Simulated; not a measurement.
MgVOF₂: single-point calculation

MgVOF₂ (5 atoms in the cell), computed with DFT PBE, scalar-relativistic, plane waves, PAW, spin-polarised.

The structure derives from a Materials Project entry. Figures and captions count atoms from 1; the log counts them from 0 in places.

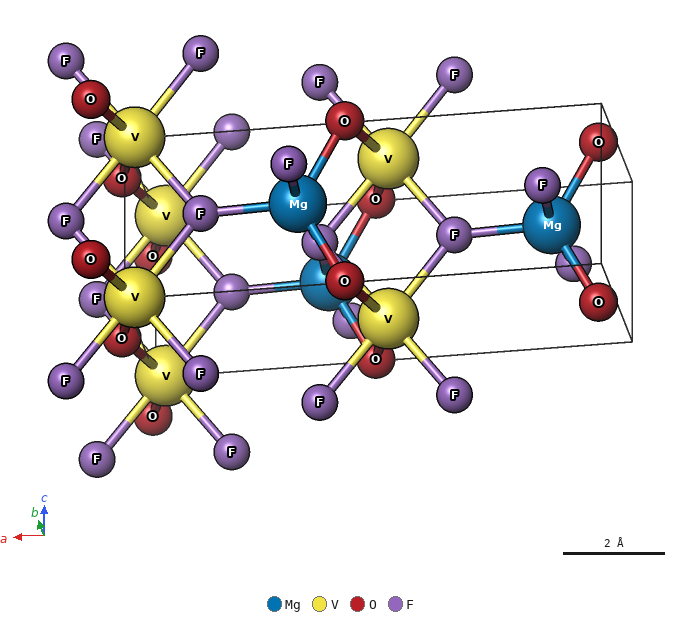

*The structure as given in the input (ball-and-stick view of the cell 2 times as large as that of the calculation, set on its symmetry axes, seen at an oblique angle; bonded neighbours outside the cell are drawn too).*

**Key numbers**

- outcome: converged
- space group (tolerance 0.01 Å): Cm (8)
- electrons treated: 43
- free energy: −7024.7459 eV
- Fermi energy: 8.054 eV
- gap on the k-point mesh: none (metallic)
- net moment of the cell: 3.00 μB
- integrated absolute moment: 3.05 μB
- pressure: −2.36 GPa
- largest force (length of the vector): 0.280 eV/Å
- hardware: 1 thread of AMD EPYC (Zen 3), 12 GiB of memory available, shared host
- wall time: 3.8 min
- peak memory: 1.1 GiB

**Input file**
```yaml
crystal:
  lattice:
    - [4.8040075024, -2.0760134098, 0.0]
    - [4.8040075024, 2.0760134098, 0.0]
    - [-0.0643708854, 0.0, 3.4493468529]
  atoms:
    - { symbol: Mg, position: [0.36293582, 0.36293582, 0.48315753] }
    - { symbol: V, position: [0.02036683, 0.02036683, 0.99292677], spin: 2.49 }
    - { symbol: O, position: [0.46148413, 0.46148413, 0.9880377] }
    - { symbol: F, position: [0.15929423, 0.15929423, 0.50031398] }
    - { symbol: F, position: [0.87658691, 0.87658691, 0.48415003] }
basis:
  ecutwfc: 420
kpoints:
  mp_grid: { grid: [10, 10, 10] }
hamiltonian:
  xc: pbe
scf:
  occupations: { method: gaussian, width: 0.1 }
output:
  forces: true
  stress: true
  eigenvalues: true
  populations: true
  write_density: true
  write_potential: true
  elf: true
  volumetric_format: npy
magnetization:
  spin_polarized: true
```

Command:
```bash
dft run input.yaml --threads 1 --pin off --max-ram 2560MiB --backend cpu --events-out ev --progress --plain --runs-dir out
```

**Output**
```
Engine: dft, x86_64-unknown-linux-gnu
Pseudopotentials: kind: paw
Pseudopotential: Mg, paw, valence charge 10, recommended cutoff 420 eV (normal), Mg.paw
Pseudopotential: V, paw, valence charge 13, recommended cutoff 420 eV (normal), V.paw
Pseudopotential: O, paw, valence charge 6, recommended cutoff 420 eV (normal), O.paw
Pseudopotential: F, paw, valence charge 7, recommended cutoff 420 eV (normal), F.paw
Functional definition: PBE
  parameter kappa = 0.804
  parameter beta = 0.06672455060314922
  exchange = pbe_x(kappa = kappa, mu = beta*pi^2/3)
  correlation = pbe_c(beta = beta)
Crystal: 5 atoms, lattice volume = 68.802 Å³
Basis set: ecut = 420 eV, 1339 PW (Γ), exchange–correlation on 72×72×48 points (8 copies of the dense FFT grid, shifted against one another)
Bands: 28, of which v1, the nominal top of the filled ones, is band 22 counted from 1 (21 counted from 0)
Symmetry: 2 space group operations
Space group: Cm (ITA 8), of the structure as read, at distance tolerance 4.1e-5 Å
Magnetic group: BNS 8.32 (UNI 39), of the structure as read, at distance tolerance 4.1e-5 Å
k-points: 282 of 1000 (time reversal used)
Non-local potential: Mg, projectors of the file, l = 0: 3, l = 1: 2, l = 2: 1
Non-local potential: V, projectors of the file, l = 0: 3, l = 1: 2, l = 2: 3, l = 3: 1
Non-local potential: O, projectors of the file, l = 0: 2, l = 1: 2, l = 2: 1
Non-local potential: F, projectors of the file, l = 0: 2, l = 1: 2, l = 2: 1
PAW form: soft (Blöchl's): semilocal exchange-correlation on the pseudo side does not see the compensation charge
PAW one-centre angular grid: Mg, 110 points (default); XC on 64 Gauss nodes
PAW one-centre angular grid: V, 590 points (default); XC on 64 Gauss nodes
PAW one-centre angular grid: O, 110 points (default); XC on 64 Gauss nodes
PAW one-centre angular grid: F, 110 points (default); XC on 64 Gauss nodes
Initial density: superposition of atomic densities (chi_scale 0.1, normalization cell, long waves kept (reshape's long-wave potential 0.08 eV rms))
Starting moments: Σ|m| = 2.49 μB on 1 of 5 sites
Initial wavefunctions: pseudopotential atomic-orbital guess
Functional: x = pbe(κ = 0.804, μ = 0.2195149727645171), c = pbe(β = 0.06672455060314922)
SCF iter   1: F=—  HF=-7031.823090 eV  |F-HF|=—  |Δ(HF+E_count)|=         —  Δρ=1.49e-1 (↑1.49e-1 ↓9.76e-2)  dr2=4.18e1  dr2_m=1.15e0  M=3.000 μB ∫|m|=3.364 μB  β_m=0.30  ethr=3.10e-3  ⟨swp⟩=5.7  Hψ=69260  notcnv=0
Mixer restart at iter 1: flushing history
preconditioner: auto → Kerker (q_TF=auto, 2.523 Å⁻¹)  [metal: Δε(μ)=0.021 eV  Ē_g=11.441 eV  σ=0.100 eV  W_gap=0.12  n_scr=24 (ndim 8)  ℏωp=23.3 eV  f_vac=0.090  D(μ)=0.48/eV (n_scr^D=0)]
spin=Collinear: Kerker preconditioning applied to the charge; magnetization (m = ρ↑ − ρ↓) channel mixes plain (no charge-response kernel on spin).
SCF iter   2: F=—  HF=-7027.129302 eV  |F-HF|=—  |Δ(HF+E_count)|=    4.69e0  Δρ=6.14e-2 (↑6.14e-2 ↓3.42e-2)  dr2=8.72e0  dr2_m=3.07e-1  M=3.000 μB ∫|m|=3.154 μB  β_m=0.38  ethr=3.10e-3  ⟨swp⟩=3.3  Hψ=37542  notcnv=0  defer=875
preconditioner: auto → Resta (q_TF=auto, 2.523 Å⁻¹)  ε∞=4.6  [insulator: Δε(μ)=0.579 eV  Ē_g=12.314 eV  σ=0.100 eV  W_gap=1.00  n_scr=24 (ndim 8)  ℏωp=23.3 eV  f_vac=0.088  D(μ)=0.00/eV (n_scr^D=0)  ε∞_Penn≈4.6]
spin=Collinear: Resta preconditioning applied to the charge; magnetization (m = ρ↑ − ρ↓) channel mixes plain (no charge-response kernel on spin).
SCF iter   3: F=—  HF=-7025.525987 eV  |F-HF|=—  |Δ(HF+E_count)|=    1.60e0  Δρ=2.58e-2 (↑2.58e-2 ↓1.86e-2)  dr2=2.22e0  dr2_m=4.26e-2  M=3.000 μB ∫|m|=3.086 μB  β_m=0.64  ethr=3.10e-3  ⟨swp⟩=3.3  Hψ=34865  notcnv=0  defer=748
SCF iter   4: F=—  HF=-7024.741540 eV  |F-HF|=—  |Δ(HF+E_count)|=   7.84e-1  Δρ=1.44e-2 (↑1.44e-2 ↓8.54e-3)  dr2=3.08e-1  dr2_m=1.65e-2  M=3.000 μB ∫|m|=3.048 μB  β_m=0.71  ethr=3.10e-3  ⟨swp⟩=3.5  Hψ=32745  notcnv=0  defer=761
SCF iter   5: F=—  HF=-7024.750138 eV  |F-HF|=—  |Δ(HF+E_count)|=   8.60e-3  Δρ=6.81e-3 (↑6.81e-3 ↓6.42e-3)  dr2=9.20e-2  dr2_m=5.34e-4  M=3.000 μB ∫|m|=3.049 μB  β_m=0.67  ethr=7.17e-4  ⟨swp⟩=2.3  Hψ=27438  notcnv=0  defer=793
SCF iter   6: F=—  HF=-7024.741106 eV  |F-HF|=—  |Δ(HF+E_count)|=   9.03e-3  Δρ=1.58e-3 (↑1.50e-3 ↓1.58e-3)  dr2=1.01e-2  dr2_m=1.08e-4  M=3.000 μB ∫|m|=3.048 μB  β_m=0.82  ethr=2.14e-4  ⟨swp⟩=2.0  Hψ=25150  notcnv=0  defer=793
SCF iter   7: F=—  HF=-7024.744891 eV  |F-HF|=—  |Δ(HF+E_count)|=   3.79e-3  Δρ=1.30e-3 (↑1.30e-3 ↓6.50e-4)  dr2=2.06e-3  dr2_m=1.42e-4  M=3.000 μB ∫|m|=3.049 μB  β_m=0.86  ethr=2.34e-5  ⟨swp⟩=2.2  Hψ=28434  notcnv=0  defer=795
SCF iter   8: F=—  HF=-7024.745721 eV  |F-HF|=—  |Δ(HF+E_count)|=   8.30e-4  Δρ=5.76e-4 (↑5.76e-4 ↓5.46e-4)  dr2=5.34e-4  dr2_m=4.07e-6  M=3.000 μB ∫|m|=3.048 μB  β_m=0.77  ethr=4.79e-6  ⟨swp⟩=2.0  Hψ=26160  notcnv=0  defer=795
SCF iter   9: F=—  HF=-7024.745806 eV  |F-HF|=—  |Δ(HF+E_count)|=   8.50e-5  Δρ=1.76e-4 (↑1.76e-4 ↓1.52e-4)  dr2=6.59e-5  dr2_m=2.82e-6  M=3.000 μB ∫|m|=3.048 μB  β_m=0.86  ethr=1.24e-6  ⟨swp⟩=2.0  Hψ=23091  notcnv=0  defer=795
SCF iter  10: F=—  HF=-7024.745941 eV  |F-HF|=—  |Δ(HF+E_count)|=   1.34e-4  Δρ=1.49e-4 (↑1.46e-4 ↓1.49e-4)  dr2=3.66e-5  dr2_m=1.50e-7  M=3.000 μB ∫|m|=3.048 μB  β_m=0.71  ethr=1.53e-7  ⟨swp⟩=2.0  Hψ=23734  notcnv=0  defer=795
SCF iter  11: F=—  HF=-7024.745941 eV  |F-HF|=—  |Δ(HF+E_count)|=   6.22e-7  Δρ=3.20e-5 (↑3.20e-5 ↓2.14e-5)  dr2=1.74e-6  dr2_m=1.22e-7  M=3.000 μB ∫|m|=3.048 μB  β_m=0.85  ethr=8.51e-8  ⟨swp⟩=2.0  Hψ=23080  notcnv=0  defer=795
SCF iter  12: F=—  HF=-7024.745945 eV  |F-HF|=—  |Δ(HF+E_count)|=   3.53e-6  Δρ=9.13e-6 (↑9.13e-6 ↓8.59e-6)  dr2=2.11e-7  dr2_m=4.13e-9  M=3.000 μB ∫|m|=3.048 μB  β_m=0.93  ethr=4.05e-9  ⟨swp⟩=2.0  Hψ=22882  notcnv=0  defer=795
SCF iter  13: F=-7024.745945 eV  HF=-7024.745945 eV  |F-HF|=1.56e-8  |Δ(HF+E_count)|=   4.65e-7  Δρ=1.65e-6 (↑1.65e-6 ↓1.58e-6)  dr2=7.70e-9  dr2_m=1.11e-10  M=3.000 μB ∫|m|=3.048 μB  ethr=2.33e-10  ⟨swp⟩=12.9  Hψ=117481  notcnv=0
SCF 1 converged in 13 iterations: F = -7024.745945 eV  dr2 = 7.70e-9
  greatest PAW one-centre occupation: 1.001 electrons in one spin orbital (limit 2), on the V atom at site 1 (counted from 0), in its partial waves of l = 1
```

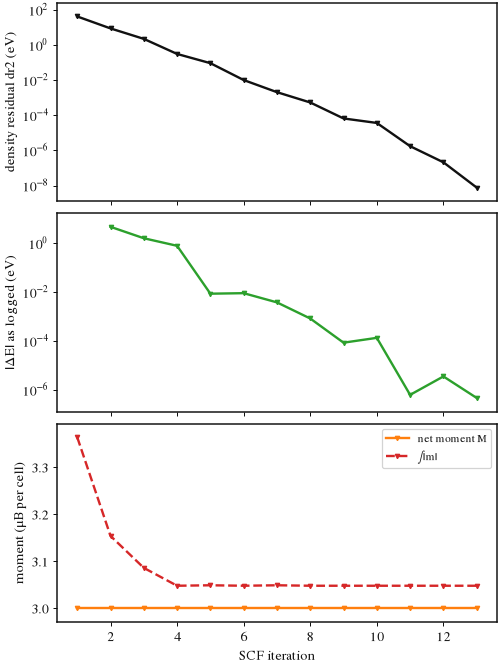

*Convergence of the self-consistent field: density residual dr2, size of the energy change and magnetic moment against the SCF iteration.*

The residual falls at every step. The net moment stays at 3.0 μB per cell.

```
SCF converged after 13 iterations
Magnetization: 3.0000 μB (23.0000 up, 20.0000 down)
Absolute magnetization: 3.0495 μB (∫|ρ↑−ρ↓|, with the PAW one-centre terms)
Spin contamination: 0.0069 ħ² per cell (⟨S²⟩ above its minimum at these occupations)
Per-site moments (μB) at R_I (Å): [(0.0012992622950763087, 0.8079184032268358), (2.2628325103935896, 0.8875777426828851), (0.019466533846659424, 0.811366567071694), (0.015017690355521324, 0.8079184032268358), (0.005689115515798595, 0.8580624236855916)]
Free energy (F): -7024.745945 eV
Harris-Foulkes:  -7024.745945 eV  (|F-HF|=1.56e-8)
Internal energy: -7024.745406 eV  (E = F + TS)
E sigma→0 (E₀):  -7024.745676 eV
Entropy (-TS):   -0.000539 eV (-0.108 meV/atom)
Fermi energy:    8.053886 eV
--- Per-component energies (eV) ---
  E_band       = -693.908715
  E_kinetic    = 999.608167
  E_local      = -4916.106206  (includes V_loc(G=0)·N_el)
  E_nonlocal   = 251.938266
  E_hartree    = 1934.855828
  E_xc         = -391.516214
  E_vxc        = -499.503433  (∫ρ·V_xc dr)
  E_paw        = -1968.869661  (= ΣΔE_a)
  E_vpaw       = -399.562287  (= ΣTr[D̂ρ^β])
  E_aug_tail   = 0.006928  (compensation charges beyond the density's cutoff)
  E_ewald      = -2934.662514
  E_smearing   = -0.000539  (= −TS)
  E_closure    = -0.000000  (closes the sum)
  Σ components = -7024.745945   (vs F -7024.745945, Δ=0.00e0)
--- Forces (eV/Å), atoms counted from 1 ---
  atom   1  Mg    -0.00236934    -0.00000000     0.04048717
  atom   2  V     -0.10595415     0.00000000    -0.02595672
  atom   3  O      0.17152713    -0.00000000     0.04147003
  atom   4  F     -0.27570385     0.00000000    -0.04992804
  atom   5  F      0.21245480     0.00000000    -0.00607413
  max |Σ_I F_I| component: 4.54e-5 eV/Å
--- Stress (GPa, compression-positive) ---
       -2.136504       0.000000       0.190446
        0.000000      -3.101357       0.000000
        0.190445       0.000000      -1.856951
  P = ⅓ Tr σ = -2.3649 GPa (-23.649 kbar)
--- Band table (eV; the first three rows and the last of 564) ---
  k-point 0 ↑: bands = ["-68.3739", "-57.3961", "-35.1824", "-35.1447", "-35.0774", "-31.4088", "-31.3569", "-31.1438", "-18.5576", "-17.9204", "-11.1643", "-1.1285", "-0.7194", "-0.1261", "0.3461", "0.8795", "0.9128", "3.1585", "3.3069", "3.6069", "6.8200", "7.0850", "7.9587", "7.9618", "9.2501", "9.4202", "13.9697", "14.9319"]
  k-point 1 ↑: bands = ["-68.3739", "-57.3959", "-35.1823", "-35.1446", "-35.0787", "-31.4148", "-31.3554", "-31.1435", "-18.5469", "-17.9220", "-11.1530", "-1.0822", "-0.6959", "-0.1450", "0.2618", "0.8747", "0.9149", "3.1842", "3.2720", "3.4700", "6.8661", "7.0774", "7.9413", "8.1994", "9.1897", "9.4178", "14.0984", "14.9922"]
  k-point 2 ↑: bands = ["-68.3738", "-57.3951", "-35.1821", "-35.1442", "-35.0819", "-31.4305", "-31.3516", "-31.1427", "-18.5197", "-17.9253", "-11.1233", "-0.9582", "-0.6325", "-0.2371", "0.1143", "0.8457", "0.9209", "3.0880", "3.1782", "3.3139", "6.9558", "7.0587", "7.8957", "8.7997", "9.1009", "9.4127", "14.2975", "15.2002"]
  k-point 281 ↓: bands = ["-68.3726", "-54.7803", "-35.1810", "-35.1431", "-35.0890", "-28.9957", "-28.7137", "-28.5071", "-18.4315", "-17.8984", "-10.9865", "-0.4828", "-0.3386", "-0.2011", "-0.0738", "0.2041", "1.1847", "2.6402", "3.1920", "3.6264", "9.7365", "9.8939", "10.2118", "10.5854", "10.8596", "12.4919", "13.4728", "14.7688"]
--- Löwdin populations: 5 sites ---
  site symbol       q [e]    m [muB]
     0     Mg      8.3855     0.0071
     1      V     11.9321     2.9390
     2      O      7.1839     0.0233
     3      F      7.6433     0.0086
     4      F      7.6516     0.0011
  spilling = 0.004734 (of n_electrons = 43.000000)
```

**File populations.tsv**
```
# site	symbol	l	j	q_up	q_dn
# orbitals = lowdin
# n_electrons = 43.000000
# spilling = 0.004734
0	Mg	0_2S	-	0.998743	0.998690
0	Mg	0_3S	-	0.197689	0.190611
0	Mg	1_2P	-	2.999890	2.999888
1	V	0_3S	-	0.997855	0.997914
1	V	0_4S	-	0.190316	0.157514
1	V	1_3P	-	2.997705	2.997359
1	V	2_3D	-	3.249649	0.343781
2	O	0_2S	-	0.915308	0.911415
2	O	1_2P	-	2.688328	2.668883
3	F	0_2S	-	0.954599	0.954527
3	F	1_2P	-	2.871357	2.862781
4	F	0_2S	-	0.957993	0.957411
4	F	1_2P	-	2.868349	2.867878
```

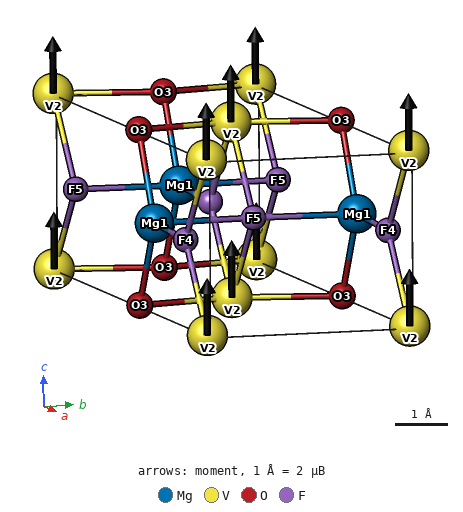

*Magnetic moments of the sites as black arrows (ball-and-stick view of the cell 2 times as large as that of the calculation, set on its symmetry axes, seen slightly off an axis; atoms are numbered from 1 in the order of the input); small moments hardly show. The run is collinear, so the axis drawn is arbitrary.*

Site moments: V2 (2.26 μB). They are counted near the atoms and needn't add up to the moment of the cell.

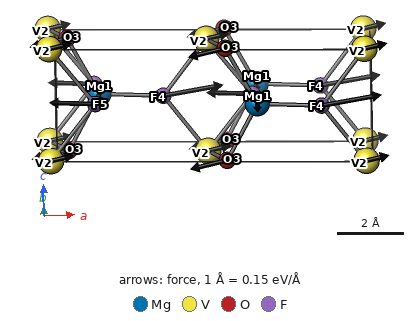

*Forces on the atoms as black arrows (ball-and-stick view of the cell 2 times as large as that of the calculation, set on its symmetry axes, seen at an oblique angle; atoms are numbered from 1 in the order of the input).*

The largest act on F4 (0.28 eV/Å); F5 (0.21 eV/Å); O3 (0.18 eV/Å); V2 (0.11 eV/Å). The geometry is not a stationary point of this energy.

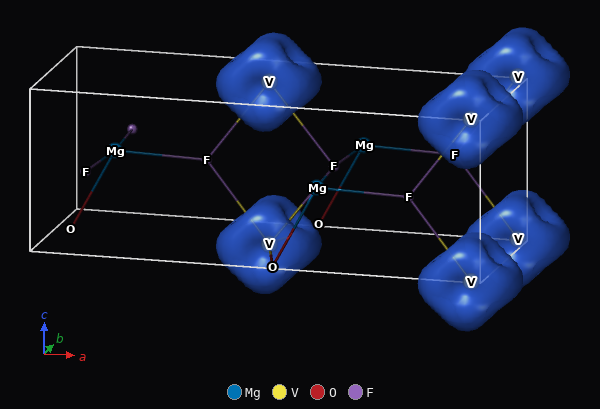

*Isosurfaces of the spin density (up minus down) at +0.15 (blue) and −0.15 e/Å³ (red), seen slightly off an axis. Sticks mark near contacts. The outline is the cell set on symmetry axes.*

The cell of the calculation (5 atoms) carries 3.0 μB net. Only one sign reaches the isovalue. In a PAW calculation such maps are meaningful between the atoms, not at the nuclei.

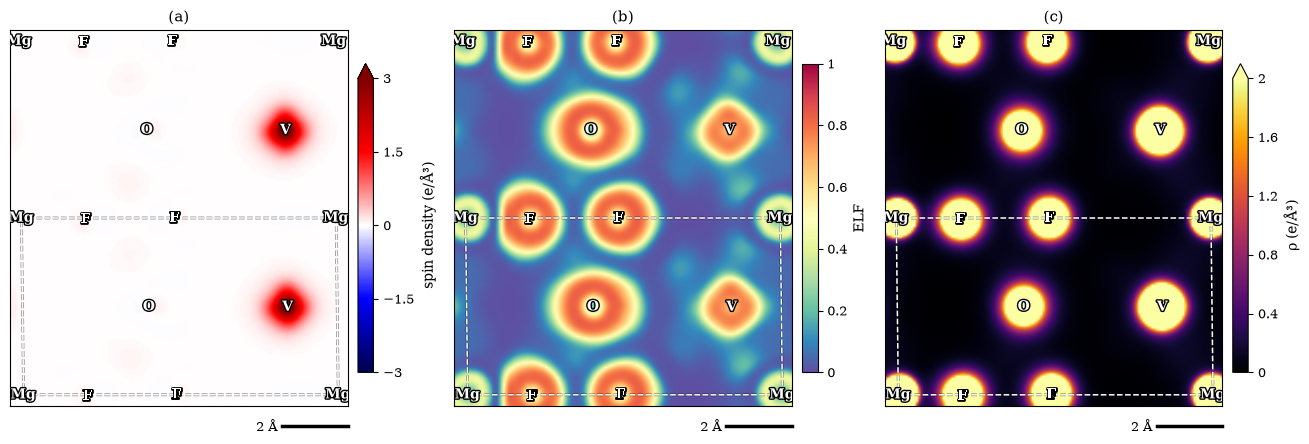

*(a) spin density; (b) ELF; (c) valence electron density on the (011̄) plane of the conventional cell.*

Atoms in the plane: Mg, V, O and F. Mg–F (1.96 Å): the density is about 0.38 e/Å³ at the midpoint; the ELF is about 0.25 at the midpoint (no shared pair; the contact is polar). Away from the nuclei the density in this plane falls to 0.005 e/Å³ at its lowest. The strong features right at V lie inside the PAW spheres (semicore, d or f shells) and say nothing about bonding. The cell of the calculation (5 atoms) carries 3.0 μB net.
